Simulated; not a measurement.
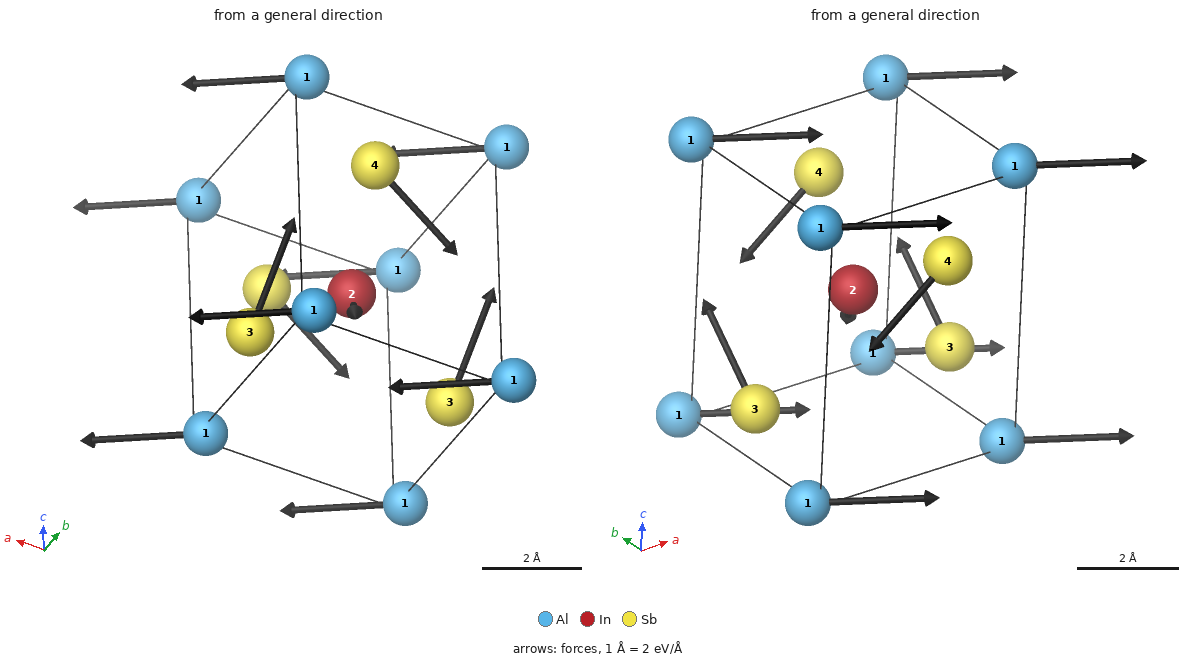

An orthographic spheres-only view of the structure, from two general directions. Lines trace the edges of the simulation cell. The arrows are the computed forces on the atoms.

System: AlInSb₂. Setup: DFT PBEsol, scalar-relativistic, plane waves, PAW; a kinetic-energy cutoff of 420 eV, an 8×8×6 grid in reciprocal space, Gaussian smearing of 0.03 eV, no spin polarisation.

Are the atoms in equilibrium?

No. The atoms still feel forces of up to about 4.5 eV/Å, far above a usual threshold of 0.01 to 0.03 eV/Å.

Mean force by element?

Mean magnitudes: about Al 4.5 eV/Å, In 1.3 eV/Å, Sb 4.1 eV/Å.

The structure comes from a structure listed in the Materials Project. The cell was then strained or its atoms displaced on purpose. An electronic-structure calculation with the program was run on it.

Run time: the PBEsol single point behind this (4 atoms in its input) needed 35 s on 2 threads of Arm Neoverse V1, with a peak memory of 0.76 GiB. The host was shared, and the program was a development build.
